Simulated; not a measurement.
## Run report: EuAl2Ge2, geometry relaxation (part 1 of 2)

System: EuAl2Ge2 (5 atoms in the cell).
Method: DFT PBE+U, scalar-relativistic, plane waves, PAW, Ueff = 6 eV on Eu f, spin-polarised.

The structure derives from an entry of the Crystallography Open Database. Figures and captions count atoms from 1; the log counts them from 0 in places.

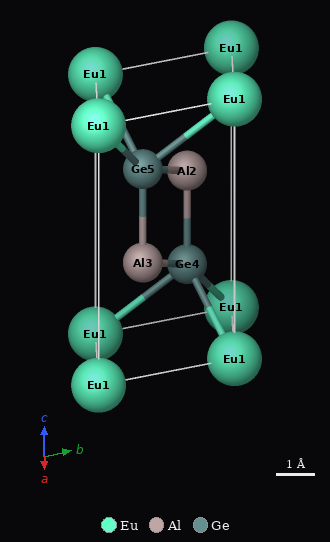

Fig. 1: The structure as given in the input (ball-and-stick view of the cell of the calculation, seen at an oblique angle; atoms are numbered from 1 in the order of the input).

**The input**
```yaml
crystal:
  lattice:
    - [4.2509295899, 0.0, 0.0]
    - [-2.1254647949, 3.6814130145, 0.0]
    - [0.0, 0.0, 7.3371922592]
  atoms:
    - { symbol: Eu, position: [0.0, 0.0, 0.0], spin: 7.59 }
    - { symbol: Al, position: [0.3333333333, 0.6666666667, 0.6273777273] }
    - { symbol: Al, position: [0.6666666667, 0.3333333333, 0.3726222727] }
    - { symbol: Ge, position: [0.3333333333, 0.6666666667, 0.2670104095] }
    - { symbol: Ge, position: [0.6666666667, 0.3333333333, 0.7329895905] }
basis:
  ecutwfc: 420
  ecutrho_ratio: 4
kpoints:
  mp_grid: { grid: [12, 12, 6] }
hamiltonian:
  xc: pbe
  hubbard:
    sites:
      - { species: Eu, l: f, u_eff: 6.0, starting_ns: start.occupation_matrices }
    ns_hold: { iters: 6 }
scf:
  occupations: { method: gaussian, width: 0.05 }
  lower_state_search: "off"
output:
  forces: true
  stress: true
  eigenvalues: true
  populations: true
magnetization:
  spin_polarized: true
relax:
  f_tol: 0.01
  max_steps: 40
  cell: { stress_tol: 0.1, fix: [volume] }
```

Machine: 8 threads of Arm Neoverse V2, 24 GiB of memory available, shared host.

Command:
```bash
dft run input.yaml --threads 8 --pin off --max-ram 22528MiB --backend cpu --events-out ev --progress --plain --runs-dir out
```

**Output**
```
Eu: projections on atomic orbitals take those of the free atom [Kr 4d10] 4f7 5s2 5p6 5d0 6s2, of charge +0.00 (hamiltonian.pseudopotentials.projection_atoms); the dataset's partial waves leave at most 1.0e-3 of an orbital's norm unspanned inside its sphere
Al: projections on atomic orbitals take those of the free atom [Ne] 3s2 3p1, of charge +0.00 (hamiltonian.pseudopotentials.projection_atoms); the dataset's partial waves leave at most 3.3e-8 of an orbital's norm unspanned inside its sphere
Ge: projections on atomic orbitals take those of the free atom [Ar] 3d10 4s2 4p2, of charge +0.00 (hamiltonian.pseudopotentials.projection_atoms); the dataset's partial waves leave at most 1.2e-6 of an orbital's norm unspanned inside its sphere
hamiltonian.hubbard.sites[].starting_ns: atoms 0 take their starting occupation matrices from start.occupation_matrices, whose run converged (SHA-256 )
Engine: dft, aarch64-unknown-linux-gnu
Pseudopotentials: kind: paw
Pseudopotential: Eu, paw, valence charge 17, recommended cutoff 420 eV (normal), Eu.paw
Pseudopotential: Al, paw, valence charge 3, recommended cutoff 420 eV (normal), Al.paw
Pseudopotential: Ge, paw, valence charge 14, recommended cutoff 420 eV (normal), Ge.paw
Functional definition: PBE
  parameter kappa = 0.804
  parameter beta = 0.06672455060314922
  exchange = pbe_x(kappa = kappa, mu = beta*pi^2/3)
  correlation = pbe_c(beta = beta)
Crystal: 5 atoms, lattice volume = 114.823 Å³
Basis set: ecut = 420 eV, 2251 PW (Γ), exchange–correlation on 60×60×100 points (8 copies of the dense FFT grid, shifted against one another)
Bands: 36, of which v1, the nominal top of the filled ones, is band 26 counted from 1 (25 counted from 0)
Symmetry: 12 space group operations
Space group: P-3m1 (ITA 164), of the structure as read, at distance tolerance 4.9e-5 Å
Magnetic group: BNS 164.85 (UNI 1315), of the structure as read, at distance tolerance 4.9e-5 Å
k-points: 100 of 864
Non-local potential: Eu, projectors of the file, l = 0: 3, l = 1: 2, l = 2: 2, l = 3: 3
Non-local potential: Al, projectors of the file, l = 0: 2, l = 1: 2, l = 2: 1
Non-local potential: Ge, projectors of the file, l = 0: 2, l = 1: 2, l = 2: 3, l = 3: 1
PAW form: soft (Blöchl's): semilocal exchange-correlation on the pseudo side does not see the compensation charge
PAW one-centre angular grid: Eu, 590 points (default); XC on 64 Gauss nodes
PAW one-centre angular grid: Al, 110 points (default); XC on 64 Gauss nodes
PAW one-centre angular grid: Ge, 590 points (default); XC on 64 Gauss nodes
Initial density: superposition of atomic densities (chi_scale 0.1, normalization cell)
Starting moments: Σ|m| = 7.59 μB on 1 of 5 sites
Initial wavefunctions: pseudopotential atomic-orbital guess
Functional: x = pbe(κ = 0.804, μ = 0.2195149727645171), c = pbe(β = 0.06672455060314922)
SCF iter   1: F=—  HF=-18431.673930 eV  |F-HF|=—  |Δ(HF+E_count)|=         —  Δρ=1.81e-1 (↑1.81e-1 ↓1.36e-1)  dr2=3.85e0  dr2_m=2.62e1  M=7.074 μB ∫|m|=7.606 μB  β_m=1.00  ethr=3.10e-3  ⟨swp⟩=6.7  Hψ=31624  notcnv=0
preconditioner: auto → Kerker (q_TF=auto, 2.383 Å⁻¹)  [metal: Δε(μ)=0.022 eV  Ē_g=17.685 eV  σ=0.050 eV  W_gap=0.24  n_scr=22 (ndim 8)  ℏωp=24.3 eV  f_vac=0.000  D(μ)=0.51/eV (n_scr^D=2)]
spin=Collinear: Kerker preconditioning applied to the charge; magnetization (m = ρ↑ − ρ↓) channel mixes plain (no charge-response kernel on spin).
SCF iter   2: F=—  HF=-18426.052146 eV  |F-HF|=—  |Δ(HF+E_count)|=    5.62e0  Δρ=3.51e-2 (↑3.51e-2 ↓1.71e-2)  dr2=1.57e0  dr2_m=5.26e-1  M=7.010 μB ∫|m|=7.357 μB  β_m=1.00  ethr=3.10e-3  ⟨swp⟩=3.0  Hψ=18746  notcnv=0  defer=716
SCF iter   3: F=—  HF=-18428.021535 eV  |F-HF|=—  |Δ(HF+E_count)|=    1.97e0  Δρ=7.62e-3 (↑7.62e-3 ↓6.54e-3)  dr2=3.64e-1  dr2_m=3.05e-3  M=7.003 μB ∫|m|=7.259 μB  β_m=1.00  ethr=3.07e-3  ⟨swp⟩=3.3  Hψ=12624  notcnv=0  defer=698
SCF iter   4: F=—  HF=-18430.361970 eV  |F-HF|=—  |Δ(HF+E_count)|=    2.34e0  Δρ=3.81e-3 (↑3.81e-3 ↓2.49e-3)  dr2=2.35e-2  dr2_m=4.24e-3  M=7.016 μB ∫|m|=7.232 μB  β_m=0.30  ethr=7.13e-4  ⟨swp⟩=3.2  Hψ=15214  notcnv=0  defer=679
SCF iter   5: F=—  HF=-18432.053986 eV  |F-HF|=—  |Δ(HF+E_count)|=    1.69e0  Δρ=3.47e-3 (↑2.32e-3 ↓3.47e-3)  dr2=1.43e-2  dr2_m=6.24e-3  M=7.017 μB ∫|m|=7.225 μB  β_m=0.30  ethr=4.60e-5  ⟨swp⟩=2.6  Hψ=13996  notcnv=0  defer=623
Mixer restart at iter 5: flushing history
spin-set hold released at iteration 5 (site moments contracting): the magnetisation degrees of freedom join the quasi-Newton model from the next iteration; the mixer history was flushed
SCF iter   6: F=—  HF=-18432.650528 eV  |F-HF|=—  |Δ(HF+E_count)|=   5.97e-1  Δρ=3.56e-3 (↑2.77e-3 ↓3.56e-3)  dr2=9.63e-3  dr2_m=8.82e-3  M=7.017 μB ∫|m|=7.218 μB  β_m=0.62  ethr=2.80e-5  ⟨swp⟩=2.6  Hψ=13190  notcnv=0  defer=623
SCF iter   7: F=—  HF=-18433.320070 eV  |F-HF|=—  |Δ(HF+E_count)|=   6.70e-1  Δρ=1.66e-3 (↑1.66e-3 ↓1.27e-3)  dr2=2.15e-3  dr2_m=2.05e-3  M=7.018 μB ∫|m|=7.209 μB  β_m=0.62  ethr=1.89e-5  ⟨swp⟩=3.0  Hψ=16668  notcnv=0  defer=620
Mixer restart at iter 7: flushing history
SCF iter   8: F=—  HF=-18433.322956 eV  |F-HF|=—  |Δ(HF+E_count)|=         —  Δρ=5.31e-4 (↑5.31e-4 ↓3.41e-4)  dr2=8.90e-4  dr2_m=1.20e-4  M=7.018 μB ∫|m|=7.210 μB  β_m=0.62  ethr=4.21e-6  ⟨swp⟩=2.0  Hψ=10852  notcnv=0  defer=620
SCF iter   9: F=—  HF=-18433.323124 eV  |F-HF|=—  |Δ(HF+E_count)|=   1.68e-4  Δρ=2.26e-4 (↑2.26e-4 ↓2.15e-4)  dr2=5.06e-4  dr2_m=1.10e-5  M=7.018 μB ∫|m|=7.211 μB  β_m=0.81  ethr=1.74e-6  ⟨swp⟩=1.1  Hψ=6614  notcnv=0  defer=620
SCF iter  10: F=—  HF=-18433.323318 eV  |F-HF|=—  |Δ(HF+E_count)|=   1.94e-4  Δρ=1.90e-4 (↑1.90e-4 ↓9.50e-5)  dr2=1.48e-4  dr2_m=6.67e-6  M=7.018 μB ∫|m|=7.211 μB  β_m=0.74  ethr=9.92e-7  ⟨swp⟩=2.0  Hψ=8388  notcnv=0  defer=620
SCF iter  11: F=—  HF=-18433.323350 eV  |F-HF|=—  |Δ(HF+E_count)|=   3.22e-5  Δρ=1.42e-4 (↑1.42e-4 ↓4.62e-5)  dr2=5.04e-5  dr2_m=6.33e-6  M=7.019 μB ∫|m|=7.212 μB  β_m=0.77  ethr=2.91e-7  ⟨swp⟩=2.0  Hψ=11795  notcnv=0  defer=620
SCF iter  12: F=—  HF=-18433.323354 eV  |F-HF|=—  |Δ(HF+E_count)|=   4.20e-6  Δρ=1.92e-5 (↑1.92e-5 ↓1.26e-5)  dr2=3.10e-6  dr2_m=1.21e-7  M=7.018 μB ∫|m|=7.211 μB  β_m=0.84  ethr=9.89e-8  ⟨swp⟩=2.0  Hψ=9350  notcnv=0  defer=620
SCF iter  13: F=—  HF=-18433.323354 eV  |F-HF|=—  |Δ(HF+E_count)|=   1.80e-7  Δρ=6.56e-6 (↑6.22e-6 ↓6.56e-6)  dr2=4.07e-7  dr2_m=5.32e-9  M=7.018 μB ∫|m|=7.211 μB  β_m=0.76  ethr=6.08e-9  ⟨swp⟩=2.0  Hψ=11478  notcnv=0  defer=620
SCF iter  14: F=-18433.323354 eV  HF=-18433.323354 eV  |F-HF|=5.19e-8  |Δ(HF+E_count)|=   1.19e-7  Δρ=2.93e-6 (↑2.80e-6 ↓2.93e-6)  dr2=7.69e-8  dr2_m=2.19e-9  M=7.018 μB ∫|m|=7.211 μB  ethr=1.96e-10  ⟨swp⟩=14.2  Hψ=44397  notcnv=0
SCF 1 converged in 14 iterations: F = -18433.323354 eV  dr2 = 7.69e-8
  greatest PAW one-centre occupation: 1.000 electrons in one spin orbital (limit 2), on the Eu atom at site 0 (counted from 0), in its partial waves of l = 0
relax step   1: F+E_penalty+E_count = -18433.32335408 eV  Δ(F+E_penalty+E_count) = +0.000e0 eV  max|allowed force component| = 5.807e-3 eV/Å  Δτ_max = 0.0000 Å  P = -0.001 GPa  Ω = 114.823 Å³  fix = [volume]  reactions: volume -0.001 GPa  (14 SCF iters, dr2 threshold 1.00e-7 eV, accepted)
Initial density: handed on by an earlier stage of this run
Starting moments: Σ|m| = 7.59 μB on 1 of 5 sites; this step starts from the density that it was given
Initial wavefunctions: pseudopotential atomic-orbital guess (no wavefunctions were taken with the density)
iter 1 solved again at ethr=3.10e-7 eV; its pass at ethr=3.10e-3 eV (dr2=1.58e-4 eV) is discarded
SCF iter   1: F=—  HF=-18433.323354 eV  |F-HF|=—  |Δ(HF+E_count)|=         —  Δρ=3.17e-6 (↑3.17e-6 ↓3.09e-6)  dr2=8.99e-8  dr2_m=2.24e-9  M=7.018 μB ∫|m|=7.211 μB  β_m=0.30  ethr=3.10e-7  ⟨swp⟩=3.5  Hψ=52117  notcnv=0
eigensolver tolerance schedule: the retry pair's looser diagonalisation over-reported the residual by 1756.22 of it (diagonalisation noise at 0.21 of the residual, at the tolerance the schedule requests for it); recorded, not acted on — ethr = c·dr2/N_el stays at c = 1.0e-1
preconditioner: auto → Kerker (q_TF=auto, 2.383 Å⁻¹)  [metal: Δε(μ)=0.016 eV  Ē_g=17.861 eV  σ=0.050 eV  W_gap=0.18  n_scr=22 (ndim 8)  ℏωp=24.3 eV  f_vac=0.004  D(μ)=0.63/eV (n_scr^D=2)]
spin=Collinear: Kerker preconditioning applied to the charge; magnetization (m = ρ↑ − ρ↓) channel mixes plain (no charge-response kernel on spin).
SCF iter   2: F=—  HF=-18433.323354 eV  |F-HF|=—  |Δ(HF+E_count)|=   1.26e-8  Δρ=2.13e-6 (↑1.99e-6 ↓2.13e-6)  dr2=5.17e-8  dr2_m=1.08e-9  M=7.018 μB ∫|m|=7.211 μB  β_m=0.43  ethr=1.76e-10  ⟨swp⟩=3.1  Hψ=16128  notcnv=0
SCF iter   3: F=—  HF=-18433.323354 eV  |F-HF|=—  |Δ(HF+E_count)|=   1.00e-9  Δρ=1.36e-6 (↑1.36e-6 ↓1.34e-6)  dr2=2.73e-8  dr2_m=2.88e-10  M=7.018 μB ∫|m|=7.211 μB  β_m=0.59  ethr=1.01e-10  ⟨swp⟩=1.0  Hψ=7200  notcnv=0
SCF iter   4: F=—  HF=-18433.323354 eV  |F-HF|=—  |Δ(HF+E_count)|=  9.09e-11  Δρ=5.28e-7 (↑3.88e-7 ↓5.28e-7)  dr2=2.41e-9  dr2_m=2.64e-11  M=7.018 μB ∫|m|=7.211 μB  β_m=0.65  ethr=5.35e-11  ⟨swp⟩=2.0  Hψ=12291  notcnv=0
SCF iter   5: F=—  HF=-18433.323354 eV  |F-HF|=—  |Δ(HF+E_count)|=  2.22e-10  Δρ=5.66e-7 (↑5.66e-7 ↓2.11e-7)  dr2=3.85e-10  dr2_m=1.26e-10  M=7.018 μB ∫|m|=7.211 μB  β_m=0.66  ethr=4.72e-12  ⟨swp⟩=2.0  Hψ=11660  notcnv=0
SCF iter   6: F=—  HF=-18433.323354 eV  |F-HF|=—  |Δ(HF+E_count)|=  6.18e-11  Δρ=1.11e-7 (↑1.11e-7 ↓9.46e-8)  dr2=1.96e-10  dr2_m=1.29e-12  M=7.018 μB ∫|m|=7.211 μB  β_m=0.81  ethr=1.00e-12  ⟨swp⟩=1.5  Hψ=8210  notcnv=0
SCF iter   7: F=-18433.323354 eV  HF=-18433.323354 eV  |F-HF|=1.09e-11  |Δ(HF+E_count)|=  1.46e-11  Δρ=3.55e-8 (↑3.55e-8 ↓3.40e-8)  dr2=2.64e-11  dr2_m=5.05e-14  M=7.018 μB ∫|m|=7.211 μB  ethr=1.00e-12  ⟨swp⟩=3.9  Hψ=24596  notcnv=0
SCF 2 converged in 7 iterations: F = -18433.323354 eV  dr2 = 2.64e-11
relax step   2: F+E_penalty+E_count = -18433.32335413 eV  Δ(F+E_penalty+E_count) = -4.414e-8 eV  max|allowed force component| = 5.943e-3 eV/Å  Δτ_max = 0.0000 Å  P = -0.000 GPa  Ω = 114.823 Å³  fix = [volume]  reactions: volume -0.000 GPa  stress off target by 8.74e-4 GPa on what of the cell is left free  SCF on the basis re-selected at this cell (its energy is not comparable with the rows above)  (7 SCF iters)
```

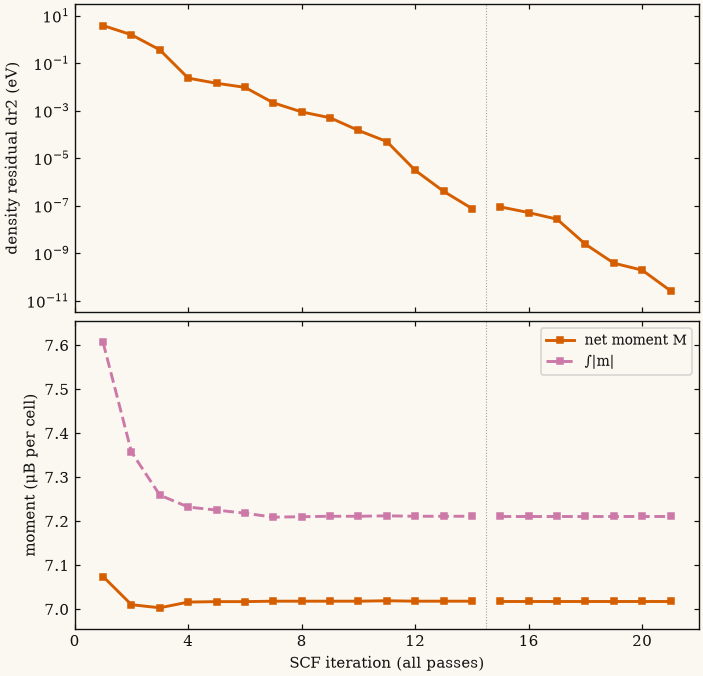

Fig. 2: Convergence of the self-consistent field: density residual dr2 and magnetic moment against the SCF iteration. The dotted lines part the SCF passes of the relaxation: geometry steps, rejected trials and re-solves on a re-selected basis. The passes take 14 and 7 iterations. The net moment stays at 7.0 μB per cell.

Timing: the PBE+U fixed-volume relaxation behind this (5 atoms in its input) took 19 s of wall time on 8 threads of Arm Neoverse V2. The machine was shared, so the time is rough. The program was a development build.
